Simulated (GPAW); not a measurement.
## Energy-loss spectra of SiC (Moissanite 3C) at finite momentum

What would EELS show for SiC (Moissanite 3C) at finite q?

Main program and level: GPAW 26.7.0; DFT, LDA, plane-wave PAW (GPAW data sets), scalar-relativistic, RPA, finite momentum transfer.

### Step 1. The structure

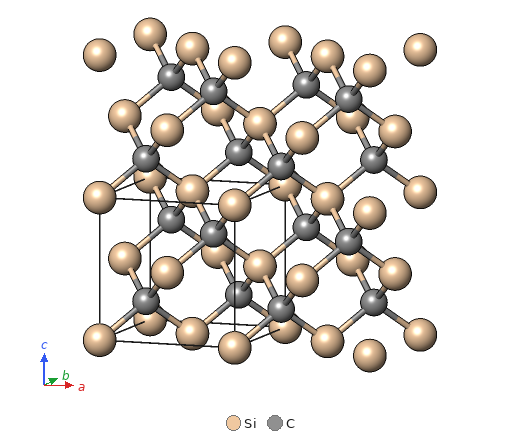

Start, viewed slightly off an axis; silicon light orange, carbon grey. 2×1×2 cells are drawn. This picture shows the conventional cell, with its axes. Bonds to atoms that aren't drawn are left out. Some periodic images of atoms are drawn too.

Coordinates:

```
Si C
1.0
     0.00000    2.17900    2.17900
     2.17900    0.00000    2.17900
     2.17900    2.17900    0.00000
Si C
1 1
Cartesian
  0.0000 0.0000 0.0000
  3.2685 3.2685 3.2685
```

### Step 2. Ground state

The self-consistent density comes first; it also tells whether there is a gap, which decides the occupations and the need for a Drude term.

This step: DFT, LDA, plane-wave PAW (GPAW data sets), scalar-relativistic, ground state (GPAW 26.7.0).

gs.py

```python
from ase import Atoms
from ase.dft.bandgap import bandgap
from gpaw import GPAW, PW, FermiDirac

atoms = Atoms(['Si', 'C'],
              cell=[[0.000000000000, 2.179000000000, 2.179000000000],
                    [2.179000000000, 0.000000000000, 2.179000000000],
                    [2.179000000000, 2.179000000000, 0.000000000000]],
              scaled_positions=[[0.000000000000, 0.000000000000, 0.000000000000],
                                [0.750000000000, 0.750000000000, 0.750000000000]],
              pbc=[True, True, True])
atoms.calc = GPAW(mode=PW(500), xc='LDA', kpts={'size': (9, 9, 9), 'gamma': True},
                  occupations=FermiDirac(0.05), maxiter=150, txt='gs.txt')
print('energy (eV)', atoms.get_potential_energy())
print('Fermi level (eV)', atoms.calc.get_fermi_level())
print('valence electrons', atoms.calc.get_number_of_electrons())
print('gap (eV)', bandgap(atoms.calc, output=None)[0])
print('direct gap (eV)', bandgap(atoms.calc, direct=True, output=None)[0])
atoms.calc.write('gs.gpw')
```

Started as:

```console
> OMP_NUM_THREADS=1 python gs.py
```

Numbers of over 12 decimals in the logs are rounded to 6 here.

The log of the run:

```text
__  _  _
 | _ |_)|_||  |
 |__||  | ||/\| - 26.7.0

Versions:
  Python: 3.12.14
  ASE:    3.29.0
  Numpy:  2.5.5
  Scipy:  1.18.1
  Libxc:  7.0.0

Input parameters:
  mode=PW(ecut=500.0),
  kpts=MonkhorstPack(size=(9, 9, 9), gamma=True),
  maxiter=150,
  occupations=Occupations(name='fermi-dirac', width=0.05, fixmagmom=False),
  xc=XC(name='LDA')

Diagonalizing LCAO Hamiltonian
Converting LCAO to pw mode

[...]
|          6 |        15.218 |     0.000 |
|          7 |        15.218 |     0.000 |

Gap: 1.457 eV
Transition (v -> c):
  (s=0, k=0, n=3, [0.00, 0.00, 0.00]) -> (s=0, k=30, n=4, [0.44, 0.44, 0.00])
Direct/indirect transitions are different
Direct gap: 4.586 eV
Transition at: (s=0, k=30, n=3, [0.44, 0.44, 0.00])

--- standard output ---
energy (eV) -16.585235
Fermi level (eV) 8.738383
valence electrons 8.0
gap (eV) 1.456773
direct gap (eV) 4.585795
[key lines of the parts left out:]
Converged in 8 steps
Free energy:     -16.585235
dipole moment: (-8.043036, -8.043036, -8.043036)  # |e|*Ang
```

Elapsed: 3.5 s, on 1 thread of Arm Neoverse V1, shared host; peak memory 0.12 GiB.

Read-outs, printed or worked out from the files:

| Quantity | Value |
| --- | --- |
| energy | -16.59 eV |
| Fermi energy | 8.738 eV |
| gap on the k-mesh | 1.457 eV |
| direct gap on the mesh | 4.586 eV |
| electrons | 8 |

There is a gap, 1.46 eV on this mesh (points off the mesh can give less).

### Step 3. Bands for the response

At the fixed density, many empty bands are solved on the mesh of the response, since the spectrum sums over them.

This step: DFT, LDA, plane-wave PAW (GPAW data sets), scalar-relativistic, bands at fixed density (GPAW 26.7.0).

nscf.py

```python
from ase.dft.bandgap import bandgap
from gpaw import GPAW, FermiDirac

calc = GPAW('gs.gpw').fixed_density(kpts={'size': (16, 16, 16), 'gamma': True}, nbands=23, convergence={'bands': 17},
                                    occupations=FermiDirac(0.001), txt='nscf.txt')
print('gap (eV)', bandgap(calc, output=None)[0])
print('direct gap (eV)', bandgap(calc, direct=True, output=None)[0])
print('top band over the Fermi level (eV)', min(calc.get_eigenvalues(kpt=k)[16] for k in range(len(calc.get_ibz_k_points()))) - calc.get_fermi_level())
calc.write('full.gpw', mode='all')
```

Started as:

```console
> OMP_NUM_THREADS=1 python nscf.py
```

The log of the run:

```text
Diagonalizing LCAO Hamiltonian
Converting LCAO to pw mode
convergence criteria:
- Maximum integral of absolute [eigenst]ate change: 4e-08 eV^2 / valence electron
maximum number of iterations: 150

SCF iterations
|iter     |      energy | eigst |  dens |
|iter:   1||             | +2.98 |       |
|iter:   2||             | +1.18 |       |
|iter:   3||             | -1.28 |       |
|iter:   4||             | -3.03 |       |
|iter:   5||             | -5.08 |       |
|iter:   6||             | -6.69 |       |
|iter:   7||             | -7.74c|       |
SCF steps: 7
  __  _  _
 | _ |_)|_||  |
 |__||  | ||/\| - 26.7.0

Versions:
  Python: 3.12.14
  ASE:    3.29.0
  Numpy:  2.5.5
  Scipy:  1.18.1
  Libxc:  7.0.0

Input parameters:
  mode=PW(ecut=500.0),
  convergence={'bands': 17},
  gpts=array([16, 16, 16]),
  kpts=MonkhorstPack(size=(16, 16, 16), gamma=True),
  maxiter=150,
  nbands=23,
  occupations=Occupations(name='fermi-dirac', width=0.001, fixmagmom=False),
  parallel={},
  xc=XC(name='LDA')

--- standard output ---
gap (eV) 1.313065
direct gap (eV) 4.508023
top band over the Fermi level (eV) 27.047271
```

The job ended after 21 s (1 thread; peak memory 0.17 GiB).

Read-outs, printed or worked out from the files:

```
gap on the k-mesh      : 1.313 eV
direct gap on the mesh : 4.508 eV
```

### Step 4. Loss at finite momentum

At finite momentum transfer the loss function −Im 1/ε shows plasmons and single-particle transitions.

This step: DFT, LDA, plane-wave PAW (GPAW data sets), scalar-relativistic, RPA, finite momentum transfer (GPAW 26.7.0).

eels.py

```python
import numpy as np
from gpaw.response.df import DielectricFunction

df = DielectricFunction('full.gpw', frequencies={'type': 'nonlinear', 'domega0': 0.03, 'omega2': 8},
                        ecut=80,
                        eta=0.15,
                        nbands=17,
                        txt='df.txt')
for i, q_c in enumerate([[0.0625000000, 0.0625000000, 0.0000000000], [0.1250000000, 0.1250000000, 0.0000000000], [0.1875000000, 0.1875000000, 0.0000000000], [0.3750000000, 0.3750000000, 0.0000000000], [0.5000000000, 0.5000000000, 0.0000000000]]):
    df.get_eels_spectrum(xc='RPA', q_c=np.array(q_c), filename=f'eels_{i}.csv')
```

Started as:

```console
> OMP_NUM_THREADS=1 python eels.py
```

The log of the run:

```text
Using integrator: PointIntegrator
NonLinearFrequencyDescriptor(from 0.000 to 49.084 eV, 463 points)
Nonperiodic BCs:  [False False False]
Using integrator: PointIntegrator
NonLinearFrequencyDescriptor(from 0.000 to 49.084 eV, 463 points)
Nonperiodic BCs:  [False False False]

Calculating chi0 body with:
    Ground state adapter containing:
    Number of spins: 1
    Number of kpoints: 4096
    Number of irreducible kpoints: 145
    Number of completely occupied states: 4
    Number of partially occupied states: 4

    Linear response parametrization:
    q_c: [0.0625, 0.0625, 0.0]
    Number of frequency points: 463
    Planewave cutoff: 80.0
    Number of bands: 17
    Number of planewaves: 27
    Broadening (eta): 0.15

Integrating chi0 body.

Symmetries of q_c:
    Direct symmetries (Uq -> q): 4
    Indirect symmetries (TUq -> q): 4
In total 8 allowed symmetries.

648 groups of equivalent kpoints. 84.1796875% reduction.

Integral kind: spectral function
```

The job ended after 23 s (1 thread; peak memory 0.23 GiB).

Numbers from this step:

| Quantity | Value |
| --- | --- |
| centre of weight of the strongest loss peak in the window | 22.98 eV |

The loss function −Im 1/ε(q,E) has structure finer than the step of the table below, so its rows give means over 2.5 eV, whole bins alone (the curve runs from 0 to 26.9 eV). Peaks (eV: height): q = 0.18 Å⁻¹ 22.30: 3.73; q = 0.36 Å⁻¹ 22.02: 3.27, 24.66: 3.35; q = 0.54 Å⁻¹ 24.97: 3.07; q = 1.08 Å⁻¹ 20.44: 1.22, 25.45: 1.71; q = 1.44 Å⁻¹ 19.45: 0.887, 22.72: 0.950.

The momentum lies along (0.00, 0.00, 1.00); shown as far as the bands summed reach, 27 eV. Loss function −Im 1/ε(q,E) against energy loss; means over each step:

| energy loss (eV) | q = 0.18 Å⁻¹ | q = 0.36 Å⁻¹ | q = 0.54 Å⁻¹ | q = 1.08 Å⁻¹ | q = 1.44 Å⁻¹ |
| --- | --- | --- | --- | --- | --- |
| 2.5 | 0.00201 | 0.00200 | 0.00246 | 0.00678 | 0.00608 |
| 5.0 | 0.0191 | 0.0215 | 0.0251 | 0.0252 | 0.0201 |
| 7.5 | 0.0730 | 0.0716 | 0.0684 | 0.0724 | 0.0710 |
| 10.0 | 0.123 | 0.121 | 0.120 | 0.110 | 0.113 |
| 12.5 | 0.215 | 0.209 | 0.195 | 0.163 | 0.148 |
| 15.0 | 0.351 | 0.350 | 0.337 | 0.245 | 0.222 |
| 17.5 | 0.614 | 0.645 | 0.692 | 0.599 | 0.463 |
| 20.0 | 1.73 | 1.56 | 1.37 | 1.11 | 0.764 |
| 22.5 | 3.36 | 3.04 | 2.53 | 1.06 | 0.868 |
| 25.0 | 2.66 | 2.66 | 2.63 | 1.55 | 0.819 |

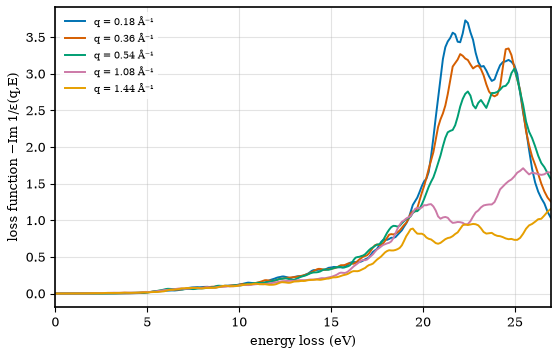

Loss function −Im 1/ε(q,E) against energy loss.

### Step 5. Loss with ALDA

The adiabatic LDA kernel adds short-range exchange and correlation to the response; in crystals it binds no excitons.

This step: DFT, LDA, plane-wave PAW (GPAW data sets), scalar-relativistic, linear-response TDDFT with the ALDA kernel, finite momentum transfer (GPAW 26.7.0).

eels.py

```python
import numpy as np
from gpaw.response.df import DielectricFunction

df = DielectricFunction('full.gpw', frequencies={'type': 'nonlinear', 'domega0': 0.03, 'omega2': 8},
                        ecut=80,
                        eta=0.15,
                        nbands=17,
                        txt='df.txt')
for i, q_c in enumerate([[0.2500000000, 0.0000000000, 0.0000000000], [0.5000000000, 0.0000000000, 0.0000000000]]):
    df.get_eels_spectrum(xc='ALDA', q_c=np.array(q_c), filename=f'eels_{i}.csv')
```

Started as:

```console
> OMP_NUM_THREADS=1 python eels.py
```

The log of the run:

```text
Using integrator: PointIntegrator
NonLinearFrequencyDescriptor(from 0.000 to 49.084 eV, 463 points)
Nonperiodic BCs:  [False False False]
Using integrator: PointIntegrator
NonLinearFrequencyDescriptor(from 0.000 to 49.084 eV, 463 points)
Nonperiodic BCs:  [False False False]

Calculating chi0 body with:
    Ground state adapter containing:
    Number of spins: 1
    Number of kpoints: 4096
    Number of irreducible kpoints: 145
    Number of completely occupied states: 4
    Number of partially occupied states: 4

    Linear response parametrization:
    q_c: [0.25, 0.0, 0.0]
    Number of frequency points: 463
    Planewave cutoff: 80.0
    Number of bands: 17
    Number of planewaves: 34
    Broadening (eta): 0.15

Integrating chi0 body.

Symmetries of q_c:
    Direct symmetries (Uq -> q): 6
    Indirect symmetries (TUq -> q): 0
In total 6 allowed symmetries.

816 groups of equivalent kpoints. 80.078125% reduction.

Integral kind: spectral function
```

Run time: 12 s. Hardware: 1 thread; peak memory 0.36 GiB.

The loss function −Im 1/ε(q,E) has structure finer than the step of the table below, so its rows give means over 2 eV, whole bins alone (the curve runs from 0 to 26.9 eV). Peaks (eV: height): q = 0.62 Å⁻¹ 24.7: 3.76; q = 1.25 Å⁻¹ 26.6: 1.63.

The momentum lies along (-0.58, 0.58, 0.58); shown as far as the bands summed reach, 27 eV. Table of loss function −Im 1/ε(q,E) by energy loss; means over each step:

| energy loss (eV) | q = 0.62 Å⁻¹ | q = 1.25 Å⁻¹ |
| --- | --- | --- |
| 2 | 0.00131 | 0.00119 |
| 4 | 0.00611 | 0.00499 |
| 6 | 0.0224 | 0.0128 |
| 8 | 0.0645 | 0.0385 |
| 10 | 0.0971 | 0.0931 |
| 12 | 0.167 | 0.183 |
| 14 | 0.254 | 0.193 |
| 16 | 0.361 | 0.321 |
| 18 | 0.719 | 0.613 |
| 20 | 1.41 | 0.940 |
| 22 | 2.20 | 1.10 |
| 24 | 3.08 | 1.27 |

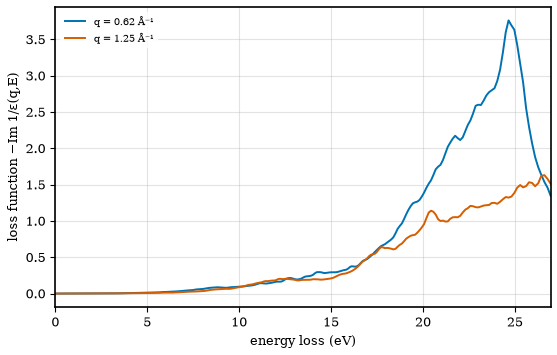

Loss function −Im 1/ε(q,E) against energy loss.

### Step 6. Summary of results

```yaml
centre_of_weight_of_the_strongest_loss_peak_in_the_window: 23.0 eV
```

**Reading.** At q = 0.18 Å⁻¹ the loss function has distinct maxima near 22.3 eV and 24.6 eV. Heights and fine structure depend on the k-mesh and the broadening typed. The window ends at 27 eV, and stronger loss can lie above it. Excitons are missing, and the LDA gap sets the onset of loss too low as a rule.

[Machine, clock and banner lines and Python warnings are left out of the logs.]

[Logs are printed without paths, hosts, clocks, repeated set-up lines and the standing remarks that a program may print on its own settings, such as how far it seeks lower states.]

[Hosts, paths, dates, database ids (printed as entryN), source tags and the programs' standing remarks are cut or masked in the printed files.]
